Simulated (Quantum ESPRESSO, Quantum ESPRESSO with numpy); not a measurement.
# What limits the mobility in BeS

Estimate the carrier mobilities of BeS from masses, dielectric constants, phonons and deformation potentials.

Calculated with Quantum ESPRESSO 7.5; DFT PBEsol, scalar-relativistic, plane waves, PseudoDojo norm-conserving pseudopotentials.

The database entry behind the starting cell differs from later determinations by our own check (0.1 to 0.3 % short, probably kX units), so it need not match the best structure at ambient conditions.

### 1. The structure

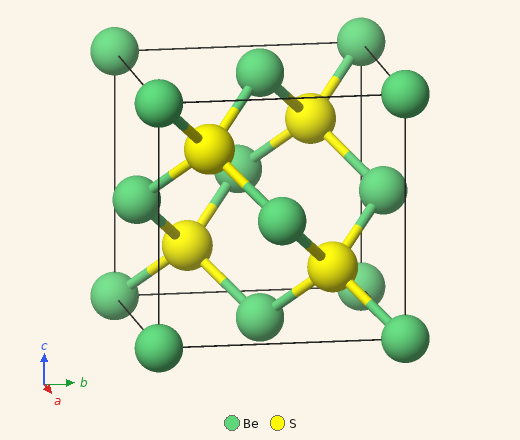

The starting structure, seen slightly off an axis (beryllium green, sulfur yellow). This picture shows the conventional cell, with its axes. Bonds to atoms that aren't drawn are left out. Some periodic images of atoms are drawn too.

### 2. Ground state

The self-consistent density of the unstrained cell, on which its band runs build.

Input file scf.in:

```
 &control
    calculation='scf',
    prefix='x',
    outdir='./tmp',
    pseudo_dir='./pseudo',
    tprnfor=.true.,
    tstress=.true.,
 /
 &system
    ibrav=0,
    nat=2,
    ntyp=2,
    ecutwfc=88.0,
    occupations='fixed',
    nbnd=7,
 /
 &electrons
    conv_thr=1.0d-12,
    mixing_beta=0.7,
    electron_maxstep=100,
 /
ATOMIC_SPECIES
 Be      9.0122  Be.upf
 S      32.0600  S.upf
CELL_PARAMETERS angstrom
     0.000000000    2.425000000    2.425000000
     2.425000000    0.000000000    2.425000000
     2.425000000    2.425000000    0.000000000
ATOMIC_POSITIONS crystal
 Be     0.000000000   0.000000000   0.000000000
 S      0.750000000   0.750000000   0.750000000
K_POINTS automatic
 8 8 8 0 0 0
```

Started as:

```
OMP_NUM_THREADS=1 mpirun -n 4 pw.x -nk 4 -in scf.in > scf.out
```

Output:

```text
Program PWSCF v.7.5

     This program is part of the open-source Quantum ESPRESSO suite
     for quantum simulation of materials; please cite
         "P. Giannozzi et al., J. Phys.:Condens. Matter 21 395502 (2009);
         "P. Giannozzi et al., J. Phys.:Condens. Matter 29 465901 (2017);
         "P. Giannozzi et al., J. Chem. Phys. 152 154105 (2020);
     in publications or presentations arising from this work. More details at

     Message from routine setup:
[...]
Total force =     0.000000     Total SCF correction =     0.000000

     Computing stress (Cartesian axis) and pressure

          total   stress  (Ry/bohr**3)                   (kbar)     P=       -6.21
  -0.00004221  -0.00000000  -0.00000000           -6.21       -0.00       -0.00
  -0.00000000  -0.00004221  -0.00000000           -0.00       -6.21       -0.00
  -0.00000000  -0.00000000  -0.00004221           -0.00       -0.00       -6.21

     Writing all to output data dir ./tmp/x.save/ :
     XML data file, charge density, pseudopotentials, collected wavefunctions

   JOB DONE.
[key lines of the parts left out:]
!    total energy              =     -49.96154785 Ry
convergence has been achieved in  10 iterations
```

It took 3.9 s on 4 MPI ranks of Intel Xeon Platinum 8488C (Sapphire Rapids), shared host; peak memory 0.08 GiB; 15 s of CPU time.

Numbers from this step:

```
free energy                  : -679.7615 eV
energy per atom              : -339.8807 eV
volume per atom              : 14.26 Å³
pressure                     : -0.621 GPa
gap on the ground-state mesh : 2.930 eV
```

At this level the gap is 2.93 eV on the k-mesh of the self-consistent run, which can miss the band edges.

### 3. Effective masses

Central differences along 13 directions give the curvature at each extremum. Two step lengths are used, which the caption names.

Input file bands.in:

```
 &control
  verbosity = 'high'
    calculation='bands',
    prefix='x',
    outdir='./tmp',
    pseudo_dir='./pseudo',
 /
 &system
  nbnd = 13
    ibrav=0,
    nat=2,
    ntyp=2,
    ecutwfc=88.0,
    occupations='fixed',
 /
 &electrons
  diago_full_acc = .true.
  diago_thr_init = 1.0d-9
    conv_thr=1.0d-12,
    mixing_beta=0.7,
    electron_maxstep=100,
 /
ATOMIC_SPECIES
 Be      9.0122  Be.upf
 S      32.0600  S.upf
CELL_PARAMETERS angstrom
     0.000000000    2.425000000    2.425000000
     2.425000000    0.000000000    2.425000000
     2.425000000    2.425000000    0.000000000
ATOMIC_POSITIONS crystal
 Be     0.000000000   0.000000000   0.000000000
 S      0.750000000   0.750000000   0.750000000
K_POINTS crystal
 106
   0.000000000 -0.500000000 -0.500000000 1
   0.000000000 -0.484561971 -0.484561971 1
   0.015438029 -0.500000000 -0.484561971 1
   0.015438029 -0.484561971 -0.500000000 1
   0.010916335 -0.489083665 -0.478167329 1
  -0.010916335 -0.489083665 -0.500000000 1
   0.010916335 -0.478167329 -0.489083665 1
  -0.010916335 -0.500000000 -0.489083665 1
      [... 98 more points cut here ...]
```

Started as:

```
OMP_NUM_THREADS=1 mpirun -n 4 pw.x -nk 4 -in bands.in > bands.out
```

Output:

```text
[banner, memory and clock lines left out]
Program PWSCF v.7.5

     Atomic positions and unit cell read from directory:
     ./tmp/x.save/

     Message from routine setup:
     using ibrav=0 with symmetry is DISCOURAGED, use correct ibrav instead

     G-vector sticks info

     bravais-lattice index     =            0
     lattice parameter (alat)  =       6.4808  a.u.
     unit-cell volume          =     192.4695 (a.u.)^3
     number of atoms/cell      =            2
     number of atomic types    =            2
     number of electrons       =        10.00
[...]
k =-0.7071 0.0218-0.0000 (  2698 PWs)   bands (ev):

   -92.5806  -6.0366   0.4393   2.8195   2.8200   8.4481  10.3103  18.1672
    18.1694  20.8428  21.3771  22.0573  22.1402

          k =-0.7071 0.0000 0.0218 (  2698 PWs)   bands (ev):

   -92.5806  -6.0366   0.4393   2.8195   2.8200   8.4481  10.3103  18.1672
    18.1694  20.8428  21.3771  22.0573  22.1402

     [... levels at further points cut ...]
          k = 0.0095-0.0095-0.0095 (  2718 PWs)   bands (ev):

   -92.5806  -8.2125   5.4787   5.4937   5.4937  11.0775  11.0961  11.0961
    11.2345  18.0828  18.0828  20.2185  21.8519

     XML data file, pseudopotentials, collected wavefunctions
```

The job ended after 9.9 s (4 MPI ranks; peak memory 0.08 GiB; 39 s of CPU time).

This step gave:

```
gap                             : 2.930 eV
least direct gap at the extrema : 5.595 eV
```

Principal masses from central differences at 0.008 and 0.03 1/Å; none where several bands meet, where no mass tensor could be fitted or where the gap at the point is too small for a parabola; 0.04 and 0.08 1/Å away from Γ, extrapolated to zero step, since the plane-wave count jumps with k. Band extrema:

```
      band  point  k1   k2   k3  valleys in the zone  degeneracy  E - E_VBM (eV)  direct gap there (eV)  m1 (m_e)  m2 (m_e)  m3 (m_e)  DOS mass of one valley (m_e)  conductivity mass (m_e)  non-parabolicity (1/eV)
conduction      X   0  0.5  0.5                    3           1            2.93                  5.598     0.281     0.281     0.799                         0.398                    0.359                        -
   valence      Γ   0    0    0                    1           3               0                  5.595         -         -         -                             -                        -                        -
```

The refined gap is 2.930 eV, within a few meV of the value on the ground-state mesh. The valence top is threefold here, which spin–orbit coupling would split.

### 4. Deformation potentials

Levels of different cells share no zero. Differences between bands need none; single edges are taken against the potential at the nuclei and a deep semicore band.

This step: DFT PBEsol, scalar-relativistic, plane waves, PseudoDojo norm-conserving pseudopotentials (Quantum ESPRESSO with numpy post-processing).

This step gave:

* bulk modulus: 95.2 GPa
* conduction volume potential: 5.142 eV, from the deepest semicore band
* valence volume potential: 2.91 eV, from the deepest semicore band
* C11: 158 GPa
* C12: 63.6 GPa
* C44: 82.1 GPa
* shear deformation potential b: -1.781 eV (Bir-Pikus, valence band at Γ)
* shear deformation potential d: -4.468 eV (Bir-Pikus, valence band at Γ)
* Ξu of the X valleys: 7.75 eV, Herring-Vogt Xi_u of that conduction valley
* effective acoustic potentials: 7.32, 6.66 eV, electrons and holes, as the scattering model takes them: the volume part, with a shear part where a uniaxial potential or b and d were obtained; below cubic symmetry the r.m.s. over the strain directions that were run, each counted once
* volume deformation potential of the gap: 2.232 eV, dE_gap/dlnV
* pressure coefficient of the gap: -23.4 meV/GPa

Central differences at +-0.01; hydro per unit volume strain; trig: xy = yz = xz; mean over a degenerate set; potential at the nuclei: smooth potential under a Gaussian of 0.2 Å, mean over atoms; neither reference gives absolute potentials. Deformation, by row:

```csv
strain,band,point,kx (Å⁻¹),ky (Å⁻¹),kz (Å⁻¹),"dE/d(strain), from the electrostatic potential at the nuclei (eV)",the same from the deepest semicore band (eV),lowest branch less the mean (eV),highest branch less the mean (eV)
hydro,conduction,X,-1.296,0,0,3.24,5.142,-,-
hydro,valence,Γ,0,0,0,1.008,2.91,0,0
zz,conduction,X,-1.296,0,0,0.658,2.56,-,-
zz,conduction,X,0,0,-1.296,8.408,10.31,-,-
zz,valence,Γ,0,0,0,1.011,2.913,-3.563,1.781
trig,conduction,X,-1.296,0,0,0.05,0.04,-,-
trig,valence,Γ,0,0,0,-0.003,-0.013,-15.48,7.738
```

One per cent more volume, by uniform scaling, moves the gap of 2.93 eV by +22 meV.

### 5. Zone-centre phonons and dielectric response

Polar scattering is set by the two dielectric constants and the longitudinal optical modes, which linear response at the zone centre gives.

This step: DFT PBEsol, scalar-relativistic, plane waves, PseudoDojo norm-conserving pseudopotentials (Quantum ESPRESSO 7.5).

Input file ph.in:

```
phonons
 &inputph
    prefix='x',
    outdir='./tmp',
    fildyn='g.dyn',
    tr2_ph=1.0d-16,
    epsil=.true.,
 /
0.000000000 0.000000000 0.000000000
```

scf.in is that of step 2.

Started as:

```
OMP_NUM_THREADS=1 mpirun -n 4 ph.x -nk 4 -in ph.in > ph.out
```

Output:

```text
[banner, memory and clock lines left out]
Program PHONON v.7.5

     ./tmp/x.save/

     IMPORTANT: XC functional enforced from input :
     Exchange-correlation= PBESOL
                           (   1   4  10   8   0   0   0)
     Any further DFT definition will be discarded
     Please, verify this is what you really want

     G-vector sticks info

     Reading collected, re-writing distributed wavefunctions in ./tmp/

     Number and degeneracy of irreps per q-point
       N         xq(1)         xq(2)         xq(3)   N irreps
[...]
freq (    1) =      -0.701852 [THz] =     -23.411275 [cm-1]
     freq (    2) =      -0.701852 [THz] =     -23.411275 [cm-1]
     freq (    3) =      -0.701852 [THz] =     -23.411275 [cm-1]
     freq (    4) =      17.091731 [THz] =     570.118792 [cm-1]
     freq (    5) =      17.091731 [THz] =     570.118792 [cm-1]
     freq (    6) =      17.091731 [THz] =     570.118792 [cm-1]
 **************************************************************************

     Mode symmetry, T_d (-43m)  point group:

     freq (   1-   3) =        -23.4  [cm-1]   --> T_2  G_15 P_4   I+R
     freq (   4-   6) =        570.1  [cm-1]   --> T_2  G_15 P_4   I+R
```

Wall time 34 s (4 MPI ranks); peak memory 0.27 GiB; 2.3 min of CPU time.

This step gave:

| Item | Value |
| --- | --- |
| Γ frequencies | -23.41, -23.41, -23.41, 570.1, 570.1, 570.1 cm⁻¹ (negative: imaginary), no sum rule, no LO-TO term |
| Γ symmetry | T_2 G_15 P_4 I+R, T_2 G_15 P_4 I+R, T_2 G_15 P_4 I+R, T_2 G_15 P_4 I+R, T_2 G_15 P_4 I+R, T_2 G_15 P_4 I+R |

ε∞:

```
5.40 0.00 0.00
0.00 5.40 0.00
0.00 0.00 5.40
```

Born charge (rows field, columns displacement), before the sum rule (e), principal values of the symmetric part by kind of site:

```csv
atom,atoms with these values,low,middle,high,mean
Be1,1,1.59,1.59,1.59,1.59
S2,1,-1.60,-1.60,-1.60,-1.60
```

In full for Be1:

```
1.59 0.00 0.00
0.00 1.59 0.00
0.00 0.00 1.59
```

Normalised displacements of the dynamical-matrix file; no sum rule. The modes at Γ (shares of kinetic energy by element, %) (negative means imaginary):

| mode | frequency (cm⁻¹) | symmetry | Be % | S % |
| --- | --- | --- | --- | --- |
| 1 | -23.4 | T_2 G_15 P_4 I+R | 22 | 78 |
| 2 | -23.4 | T_2 G_15 P_4 I+R | 22 | 78 |
| 3 | -23.4 | T_2 G_15 P_4 I+R | 22 | 78 |
| 4 | 570.1 | T_2 G_15 P_4 I+R | 78 | 22 |
| 5 | 570.1 | T_2 G_15 P_4 I+R | 78 | 22 |
| 6 | 570.1 | T_2 G_15 P_4 I+R | 78 | 22 |

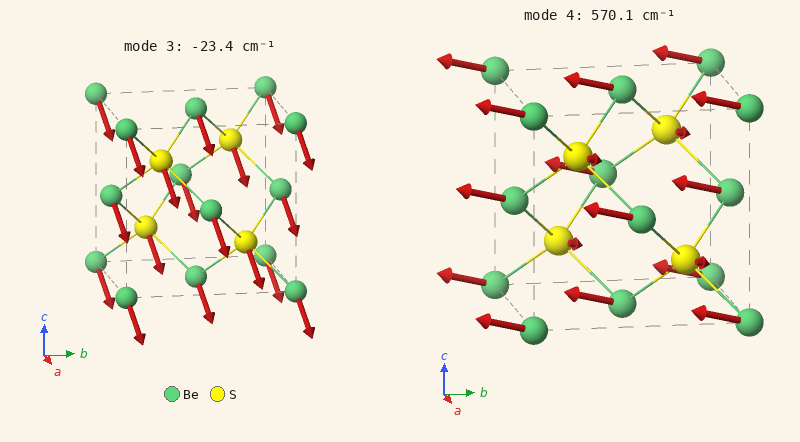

Displacement patterns of modes 3 and 4 at Γ; arrows are exaggerated. Bonds to atoms that aren't drawn are left out. Some periodic images of atoms are drawn too.

### 6. Modes, infrared intensities and the static constant

The dynamical matrix is diagonalised with the sum rule, and the modes' dipoles give the ionic part of the static constant.

Input file dynmat.in:

```
 &input
    fildyn='g.dyn',
    asr='simple',
    fileig='dynmat.eig',
    lperm=.true.,
 /
```

Started as:

```
dynmat.x -in dynmat.in > dynmat.out
```

Output:

```text
[banner, memory and clock lines left out]
Program DYNMAT v.7.5

     Reading Dynamical Matrix from file g.dyn
     ...Force constants read
     ...epsilon and Z* read
     A direction for q was not specified:TO-LO splitting will be absent

     Polarizability (A^3 units)
     multiply by 0.405224 for Clausius-Mossotti correction
         9.993895    0.000000   -0.000000
         0.000000    9.993895    0.000000
         0.000000    0.000000    9.993895

     IR activities are in (D/A)^2/amu units

# mode   [cm-1]    [THz]      IR
    1     -0.00   -0.0000    0.0000
    2     -0.00   -0.0000    0.0000
    3     -0.00   -0.0000    0.0000
    4    571.81   17.1425    8.3695
    5    571.81   17.1425    8.3695
    6    571.81   17.1425    8.3695

Electronic dielectric permittivity tensor (relative, adimensional)
[...]
... with zone-center polar mode contributions
[...]
0.000000    7.317480    0.000000
         0.000000    0.000000    7.317480
```

Run time: 0.61 s. Hardware: 1 thread; peak memory 0.27 GiB.

This step gave:

```
frequencies : 0, 0, 0, 571.8, 571.8, 571.8 cm⁻¹
```

Unit eigenvectors of the mass-weighted matrix after the sum rule; no LO-TO term. Modes at Γ, with each element's share of the kinetic energy:

| mode | frequency (cm⁻¹) | symmetry | Be % | S % |
| --- | --- | --- | --- | --- |
| 1 | 0.0 | T_2 G_15 P_4 I+R | 22 | 78 |
| 2 | 0.0 | T_2 G_15 P_4 I+R | 22 | 78 |
| 3 | 0.0 | T_2 G_15 P_4 I+R | 22 | 78 |
| 4 | 571.8 | T_2 G_15 P_4 I+R | 78 | 22 |
| 5 | 571.8 | T_2 G_15 P_4 I+R | 78 | 22 |
| 6 | 571.8 | T_2 G_15 P_4 I+R | 78 | 22 |

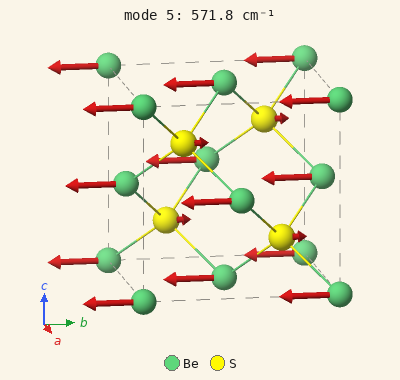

Displacement patterns of mode 5 at Γ; arrows are exaggerated. Bonds to atoms that aren't drawn are left out. Some periodic images of atoms are drawn too.

Each mode apart, no LO-TO term. Infrared lines, with heights relative to the strongest:

```
position (cm⁻¹)  lines merged             label  IR intensity, relative
            572             3  T_2 G_15 P_4 I+R                     100
```

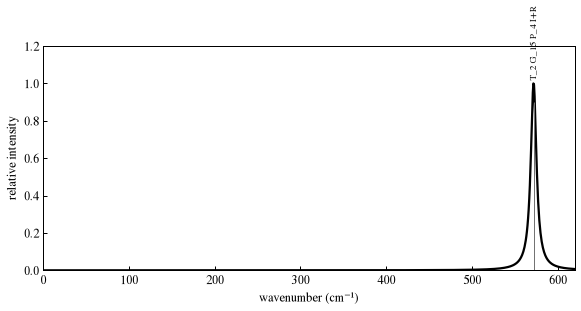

The infrared spectrum, broadened with Lorentzians of width 8 cm⁻¹; bars mark the lines.

ε₀ (ions relaxed, fixed cell):

```
7.32 0.00 0.00
0.00 7.32 0.00
0.00 0.00 7.32
```

### 7. Zone-centre modes with the field of longitudinal waves

Input file dynmat.in:

```
 &input
    fildyn='g.dyn',
    asr='simple',
    fileig='dynmat.eig',
    q(1)=1.0,
    q(2)=0.0,
    q(3)=0.0,
 /
```

Started as:

```
dynmat.x -in dynmat.in > dynmat.out
```

Output:

```text
[banner, memory and clock lines left out]
Program DYNMAT v.7.5

     Reading Dynamical Matrix from file g.dyn
     ...Force constants read
     ...epsilon and Z* read

     Polarizability (A^3 units)
     multiply by 0.405224 for Clausius-Mossotti correction
         9.993895    0.000000   -0.000000
         0.000000    9.993895    0.000000
         0.000000    0.000000    9.993895

     IR activities are in (D/A)^2/amu units

# mode   [cm-1]    [THz]      IR
    1     -0.00   -0.0000    0.0000
    2      0.00    0.0000    0.0000
    3      0.00    0.0000    0.0000
    4    571.81   17.1425    8.3695
    5    571.81   17.1425    8.3695
    6    665.43   19.9492    8.3695
```

Wall time 0.6 s (1 thread); peak memory 0.27 GiB.

This step gave:

```yaml
frequencies: 0, 0, 0, 571.8, 571.8, 665.4 cm⁻¹
```

### 8. Models fed with these numbers

The masses and dielectric data now enter closed formulas: Feynman's polaron for polar coupling, and, with the potentials and the stiffness, relaxation times for acoustic, polar and impurity scattering.

This step: DFT PBEsol, scalar-relativistic, plane waves, PseudoDojo norm-conserving pseudopotentials (Quantum ESPRESSO with numpy post-processing).

This step gave:

```yaml
electron_hydrogenic_level: 91.1 meV, effective-mass donor or acceptor, conductivity mass and static constant
electron_bohr_radius: 10.8 Å
hole_hydrogenic_level: 156 meV, effective-mass donor or acceptor, conductivity mass and static constant
hole_bohr_radius: 6.32 Å
froehlich_estimate_of_the_gap_shift: -84.2 meV, zero-point, weak-coupling estimate
wannier_exciton_binding: 105, 57.5 meV, with eps_inf and with eps_static
```

[end of part 1 of 2]

[Launcher and loader lines and one remark on files are left out of these logs.]

[Logs are printed without paths, hosts, clocks, repeated set-up lines and the standing remarks that a program may print on its own settings, such as how far it seeks lower states.]

[Hosts, paths, dates, database ids (printed as entryN), source tags and the programs' standing remarks are cut or masked in the printed files.]
